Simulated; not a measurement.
# Bands by layer and vacuum level of trilayer T-GeI2, part 2 of 2

Aim: the bands that angle-resolved photoemission would see on trilayer T-GeI2, and the vacuum level. Spin–orbit coupling is left out of the bands unless a step names it.

DFT, LDA, plane-wave PAW, default files, scalar-relativistic.

So far: Set-up; Bands by layer.

### 2. Bands by layer (continued)

The intensity has structure finer than the step of the table below, so its rows give means over 2 eV, whole bins alone (the curve runs from -26.2 to 1.47 eV). Peaks (eV: height): Ge K-beta valence -12.2: 19.1, -3.0: 100.0; Ge K-beta valence, E along x -12.3: 19.5, -3.0: 102; Ge K-beta valence, E along y -12.3: 19.5, -3.0: 102; Ge K-beta valence, E along z -12.0: 18.4, -2.9: 96.3; Ge L3-N1 -7.5: 99.9, -0.4: 33.2.

Shapes are the site's partial DOS without matrix elements, which overweights lines from ligand s bands. The intensity by emission energy less the core level's binding energy, zero at the valence-band maximum; means over each step; values in % of the unpolarised maximum:

| emission energy less the core level's binding energy (eV) | Ge K-beta valence | Ge K-beta valence, E along x | Ge K-beta valence, E along y | Ge K-beta valence, E along z | Ge L3-N1 |
| --- | --- | --- | --- | --- | --- |
| -24 | 0.542 | 0.552 | 0.552 | 0.523 | 0.205 |
| -22 | 0.704 | 0.718 | 0.718 | 0.677 | 0.271 |
| -20 | 0.972 | 0.995 | 0.995 | 0.926 | 0.377 |
| -18 | 1.48 | 1.53 | 1.53 | 1.39 | 0.576 |
| -16 | 2.80 | 2.93 | 2.93 | 2.53 | 1.08 |
| -14 | 8.39 | 8.98 | 8.98 | 7.20 | 4.52 |
| -12 | 16.7 | 17.0 | 17.0 | 16.2 | 8.42 |
| -10 | 8.10 | 8.02 | 8.02 | 8.25 | 9.22 |
| -8 | 8.11 | 8.13 | 8.13 | 8.08 | 69.2 |
| -6 | 21.1 | 21.0 | 21.0 | 21.3 | 31.2 |
| -4 | 76.0 | 76.9 | 76.9 | 74.2 | 6.11 |
| -2 | 76.7 | 76.6 | 76.6 | 77.0 | 11.7 |
| 0 | 24.1 | 23.8 | 23.8 | 24.8 | 22.9 |

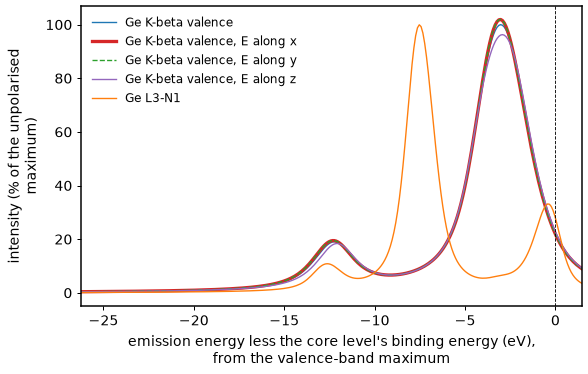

Intensity, plotted against emission energy less the core level's binding energy.

Sums over each group's atoms; left-over states aren't shared out by site. Site centres, by row:

| group | element | shell | occupied states | centre of occupied part (eV) | centre up to the window's top (eV) |
| --- | --- | --- | --- | --- | --- |
| layer 1 | I | 5s | 1.917 | -11.76 | -11.18 |
| layer 1 | I | 5p | 5.081 | -2.142 | -1.338 |
| layer 2 | Ge | 4s | 1.981 | -6.286 | -6.258 |
| layer 2 | Ge | 4p | 1.927 | -4.136 | 0.7583 |
| layer 2 | Ge | 3d | 10 | -24.3 | -24.3 |
| layer 3 | I | 5s | 1.919 | -11.77 | -11.21 |
| layer 3 | I | 5p | 5.072 | -2.236 | -1.408 |
| middle | Ge | 4s | 1.98 | -6.284 | -6.248 |
| middle | Ge | 4p | 1.939 | -4.126 | 0.7533 |
| middle | Ge | 3d | 10 | -24.28 | -24.28 |
| other layers | I | 5s | 7.675 | -11.77 | -11.2 |
| other layers | I | 5p | 20.29 | -2.218 | -1.393 |
| other layers | Ge | 4s | 1.981 | -6.287 | -6.258 |
| other layers | Ge | 4p | 1.927 | -4.134 | 0.7584 |
| other layers | Ge | 3d | 10 | -24.3 | -24.3 |

Window up to 6.5 eV. Shell moments, by row:

| element | shell | occupied states an atom | centre of occupied part (eV) | rms width of occupied part (eV) | centre up to the window's top (eV) | rms width up to the window's top (eV) |
| --- | --- | --- | --- | --- | --- | --- |
| I | 5s | 1.919 | -11.77 | 1.843 | -11.2 | 3.381 |
| I | 5p | 5.074 | -2.208 | 1.716 | -1.386 | 2.563 |
| Ge | 4s | 1.98 | -6.286 | 3.341 | -6.255 | 3.383 |
| Ge | 4p | 1.931 | -4.132 | 3.247 | 0.7567 | 4.024 |
| Ge | 3d | 10 | -24.29 | 0.3218 | -24.29 | 0.3274 |

The broadened DOS, unweighted empty DOS by E, zero at the valence-band maximum; read off at these points:

| E (eV) | broadened DOS, unweighted empty DOS (states/eV/cell) |
| --- | --- |
| 0.50 | 0 |
| 1.00 | 0.00313 |
| 1.50 | 0.207 |
| 2.00 | 1.24 |
| 2.50 | 5.58 |
| 3.00 | 9.18 |
| 3.37 | 11.0 |
| 3.50 | 10.5 |
| 4.00 | 6.91 |
| 4.50 | 2.78 |
| 5.00 | 2.01 |
| 5.50 | 4.68 |

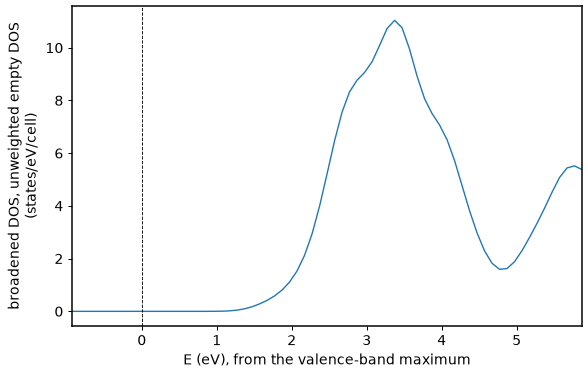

Broadened DOS, unweighted empty DOS against E.

The spectra weight each projected shell by its atomic cross section (Dirac–Hartree–Slater) and angular factor, for unpolarised light with the analyser at 54.7° from the beam. Broadening, on top of any smearing of the DOS itself: a Gaussian of 0.35 eV and a Lorentzian of 0.05 eV plus 0.03 times the binding energy (full widths), Fermi edge at 300 K. Each atom is damped by exp[−depth/(λ cos θ)], θ = 75° from the normal, λ from the universal curve. Curves are cut 10 eV under the photon energy, above any shell that the free atom's threshold puts out of reach, or at the lower edge of the window: 11 eV at 21.2 eV, 26.3 eV at 40.8 eV, 26.3 eV at 1486.7 eV, 26.3 eV at 2150 eV and 26.3 eV at 5950 eV. Dipole terms alone, which is rough above 3 keV; no background, satellites or final-state effects.

Share of each shell in the spectrum's area (%), by photon energy:

| shell | 21.2 eV | 40.8 eV | 1486.7 eV | 2150 eV | 5950 eV |
| --- | --- | --- | --- | --- | --- |
| I 5s | 0.0 | 6.3 | 11.7 | 16.3 | 31.4 |
| I 5p | 94.9 | 64.8 | 24.4 | 32.4 | 45.0 |
| Ge 4s | 0.0 | 2.3 | 4.5 | 6.1 | 9.9 |
| Ge 4p | 5.0 | 1.8 | 2.1 | 2.4 | 2.0 |
| Ge 3d | 0.0 | 24.7 | 57.3 | 42.8 | 11.8 |

Regions along c: top from 22.0 to 28.5 Å, middle from 14.1 to 19.0 Å.

States with weight above 0.08 nearest the zero at K of the zone, within the window kept, -7.1 to 5.8 eV (levels that the program groups as degenerate share a row):

| E (eV) | weight, total | weight, top | weight, middle |
| --- | --- | --- | --- |
| -1.76 | 1.00 | 0.24 | 0.11 |
| -1.76 | 1.00 | 0.07 | 0.44 |
| -1.75 | 1.00 | 0.23 | 0.44 |
| -1.43 | 1.00 | 0.26 | 0.08 |
| -1.38 | 1.00 | 0.42 | 0.23 |
| -1.37 | 1.00 | 0.04 | 0.24 |
| -0.17 | 1.00 | 0.53 | 0.09 |
| -0.16 | 1.00 | 0.00 | 0.09 |
| -0.06 | 1.00 | 0.05 | 0.77 |
| 3.24 | 1.00 | 0.02 | 0.39 |

States with weight above 0.08 nearest the zero at Γ of the zone, within the window kept, -7.1 to 5.8 eV (levels that the program groups as degenerate share a row):

| E (eV) | weight, total | weight, top | weight, middle |
| --- | --- | --- | --- |
| -1.59 | 2.00 | 0.12 | 1.13 |
| -1.50 | 2.00 | 0.38 | 0.31 |
| -1.37 | 2.00 | 0.54 | 0.59 |
| -1.26 | 2.00 | 0.58 | 0.71 |
| -1.22 | 1.00 | 0.39 | 0.09 |
| -1.15 | 2.00 | 0.53 | 0.17 |
| -1.12 | 1.00 | 0.39 | 0.10 |
| -1.09 | 2.00 | 0.23 | 0.85 |
| -0.35 | 1.00 | 0.18 | 0.29 |
| -0.03 | 1.00 | 0.12 | 0.45 |

States with weight above 0.08 nearest the zero at M of the zone, within the window kept, -7.1 to 5.8 eV (levels that the program groups as degenerate share a row):

| E (eV) | weight, total | weight, top | weight, middle |
| --- | --- | --- | --- |
| -2.37 | 1.00 | 0.23 | 0.29 |
| -1.98 | 1.00 | 0.19 | 0.33 |
| -1.50 | 1.00 | 0.14 | 0.47 |
| -1.49 | 1.00 | 0.22 | 0.35 |
| -1.41 | 1.00 | 0.31 | 0.04 |
| -1.25 | 1.00 | 0.28 | 0.01 |
| -1.05 | 1.00 | 0.30 | 0.06 |
| -1.05 | 1.00 | 0.13 | 0.44 |
| -0.87 | 1.00 | 0.15 | 0.37 |
| -0.72 | 1.00 | 0.14 | 0.48 |

The largest force component on a free atom is 0.098 eV/Å, so the geometry isn't quite at rest for these settings.

### 3. Maps in the surface zone

Analysers record intensity over the zone at fixed energy, so the same weights are taken on a square grid of wave vectors.

The input, input.yaml:

```yaml
crystal:
  lattice:
    - [4.2631292826, -3.0e-10, 0.0]
    - [-2.131564641, 3.6919782585, 0.0]
    - [0.0, 0.0, 33.0578673801]
  atoms:
    - { symbol: I, position: [0.3333333333, 0.6666666667, 0.739971027] }
    - { symbol: Ge, position: [0.0, 0.0, 0.6902621729] }
    - { symbol: I, position: [0.6666666667, 0.3333333333, 0.6404811104] }
    - { symbol: I, position: [0.0, 0.0, 0.5500253201] }
    - { symbol: Ge, position: [0.6666666667, 0.3333333333, 0.5004377034] }
    - { symbol: I, position: [0.3333333333, 0.6666666667, 0.4508474223] }
    - { symbol: I, position: [0.6666666667, 0.3333333333, 0.3609976341] }
    - { symbol: Ge, position: [0.3333333333, 0.6666666667, 0.3112048365] }
    - { symbol: I, position: [0.0, 0.0, 0.2614889532] }
kpoints:
  mp_grid: { grid: [6, 6, 1] }
scf:
  occupations: { method: fermi_dirac, width: 0.02 }
  n_extra_bands: 17
hamiltonian:
  xc: lda
  pseudopotentials: { kind: paw }
output:
  forces: true
  write_potential: true
  volumetric_format: []
  eigenstates:
    kpoints:
      - [0.2841845, -0.2620067, 0.0]
      - [0.3557661, -0.2977974, 0.0]
      - [0.4273476, -0.3335882, 0.0]
      - [0.4989292, -0.369379, 0.0]
      - [-0.4294893, -0.4051698, 0.0]
      - [-0.3579077, -0.4409605, 0.0]
      # [... 114 more points ...]
      - [-0.0715815, 0.0357908, 0.0]
      - [0.0, 0.0, 0.0]
    e_range: [-3.0, 1.5]
    unfold:
      supercell_matrix: [[1, 0, 0], [0, 1, 0], [0, 0, 1]]
      layers:
        axis: 3
        edges: [0.140489, 0.335982, 0.42613, 0.57533, 0.665371, 0.86097]
```

Command:

```console
dft run input.yaml --threads 8 --pin off --max-ram 20480MiB --backend cpu --events-out ev --progress --plain --runs-dir out
```

Numbers of over 12 decimals in the logs are rounded to 6 here.

What it wrote:

```text
[...]
Crystal: 9 atoms, lattice volume = 520.310 Å³
Basis set: ecut = 420 eV, 10125 PW (Γ)
Bands: 89, of which v1, the nominal top of the filled ones, is band 72 counted from 1 (71 counted from 0)
Symmetry: 6 space group operations
[...]
k-points: 7 of 36 (time reversal used)
[...]
SCF iter   1: F=—  HF=-56784.935872 eV  |F-HF|=—  |Δ(HF+E_count)|=         —  Δρ=3.03e-3  dr2=3.72e-2  ethr=1.77e-3  ⟨swp⟩=9.4  Hψ=2813  notcnv=0  defer=7
[...]
SCF iter   9: F=-56784.919778 eV  HF=-56784.919778 eV  |F-HF|=1.70e-8  |Δ(HF+E_count)|=   1.13e-7  Δρ=1.82e-6  dr2=2.82e-8  ethr=6.94e-11  ⟨swp⟩=19.4  Hψ=5155  notcnv=0
SCF 1 converged in 9 iterations: F = -56784.919778 eV  dr2 = 2.82e-8
[...]
NSCF: frozen V_eff on 122 k-points
[...]
SCF converged after 9 iterations
Free energy (F): -56784.919778 eV
[...]
Internal energy: -56784.919778 eV  (E = F + TS)
E sigma→0 (E₀):  -56784.919778 eV
Fermi energy:    1.945846 eV
[...]
--- Forces (eV/Å), atoms counted from 1 ---
  atom   1  I      0.00000000     0.00000000     0.09846558
  atom   2  Ge     0.00000000    -0.00000000     0.03741078
  atom   3  I      0.00000000    -0.00000000     0.00797038
  atom   4  I     -0.00000000     0.00000000     0.01557148
  atom   5  Ge     0.00000000    -0.00000000     0.00205015
  atom   6  I      0.00000000    -0.00000000    -0.00128010
  atom   7  I      0.00000000     0.00000000    -0.02385330
  atom   8  Ge    -0.00000000     0.00000000    -0.03918290
  atom   9  I     -0.00000000    -0.00000000    -0.09715702
  max |Σ_I F_I| component: 4.95e-6 eV/Å
--- Band table (eV; the first three rows and the last of 7) ---
  k-point 0: bands = [... 68 lower, 0.0069, 0.0069, 0.7521, 1.0675, 2.7557, 2.8129, 2.9214, 3.5862, ... 13 higher]
  k-point 1: bands = [... 68 lower, 0.3242, 0.8381, 0.8794, 0.9944, 3.1716, 3.3774, 3.5544, 3.9052, ... 13 higher]
  k-point 2: bands = [... 68 lower, 0.1205, 0.2644, 0.4273, 0.6440, 3.6118, 3.7540, 3.8663, 4.3099, ... 13 higher]
  k-point 6: bands = [... 68 lower, -0.2719, 0.9338, 0.9381, 1.0448, 4.3389, 4.3444, 4.6517, 4.7652, ... 13 higher]
```

Run time: 2.1 min. Hardware: 8 threads of Arm Neoverse V1, shared host; peak memory 3.8 GiB.

Numbers from this step:

- ionisation potential, upper face: 5.930 eV
- ionisation potential, lower face: 5.930 eV

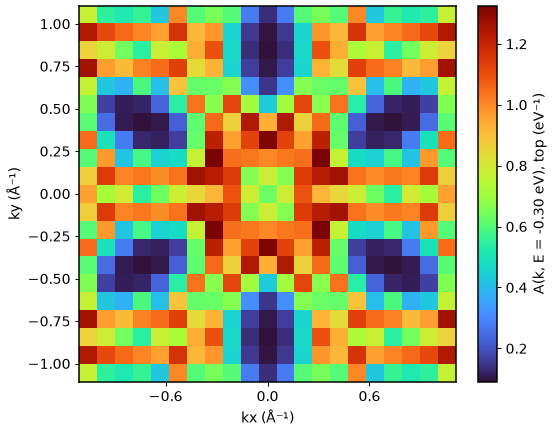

A(k, E = -0.30 eV), top over kx and ky. Zero: valence-band maximum; centre [0, 0, 0]; axes [1, 0, 0], [0, 1, 0].

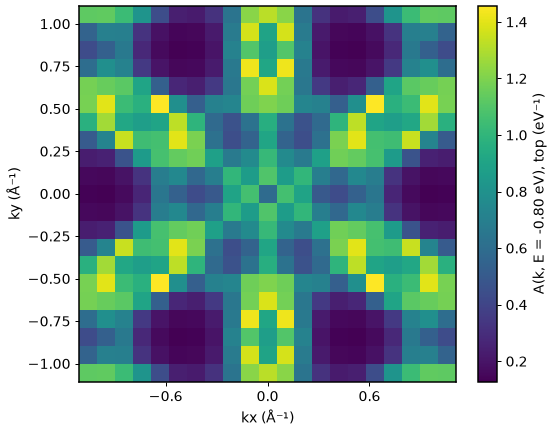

A(k, E = -0.80 eV), top over kx and ky. Zero: valence-band maximum; centre [0, 0, 0]; axes [1, 0, 0], [0, 1, 0].

Levels are drawn here with a half width of 0.1 eV, so heights of A(k,E) don't compare between steps with other widths.

In the map at -0.30 eV the intensity peaks 0.38 Å⁻¹ from the map's centre (the map runs past the first zone), and 80 % of the points pass 30 % of that peak; the grid step of 0.11 Å⁻¹ is coarse against sharp contours.

### 4. Outcome

* ionisation potential: 5.87 eV
* electron affinity (Kohn–Sham): 4.27 eV

**Reading.** The valence top of trilayer T-GeI2 lies 5.87 eV below the vacuum and the lowest empty level 4.27 eV. The gap on the path is indirect, from a point between K and Γ to Γ. At 21.2 eV the valence spectrum has its highest listed peaks within 10.6 eV at 0.3 eV (I 5p), 1.3 eV (I 5p), 2.7 eV (I 5p) and 3.2 eV (I 5p). At 1486.7 eV the valence spectrum has its highest listed peaks within 13 eV at 0.3 eV (I 5p), 1.3 eV (I 5p), 2.7 eV (I 5p), 7.7 eV (Ge 4s) and 12.1 eV (I 5s), and the deeper Ge 3d line at 24.3 eV is higher still (without the spin–orbit splitting that a measurement shows). The shell named is the one with most of the intensity, cross sections included, not always the one with most states there. In the main run, from 1486.7 eV towards hard X-rays the I 5s share grows by 20 points, as its cross section falls more slowly with photon energy than those of the shells it gains on. The structure comes from a computed Materials Project entry, not from a measurement. The in-plane lattice is the parent's, not this functional's own, and band edges are sensitive to such strain. Where the k-mesh misses a band edge that the path finds, ionisation potential and affinity are moved to the path's edges (step: bands). Semilocal functionals put filled localised shells such as Ge 3d too near the top of the filled states. Spin–orbit coupling is left out, which matters for the heavy atoms here. The affinity uses the Kohn–Sham gap, which is too small, so the true affinity is lower and the true ionisation potential usually higher.

[Logs are printed without paths, hosts, clocks, repeated set-up lines and the standing remarks that a program may print on its own settings, such as how far it seeks lower states.]

[Hosts, paths, dates, database ids (printed as entryN), source tags and the programs' standing remarks are cut or masked in the printed files.]

[Maps of the electrostatic potential energy from the program leave out the sawtooth potential of an applied field or a dipole correction, so their vacuum need not be flat; work functions include it.]
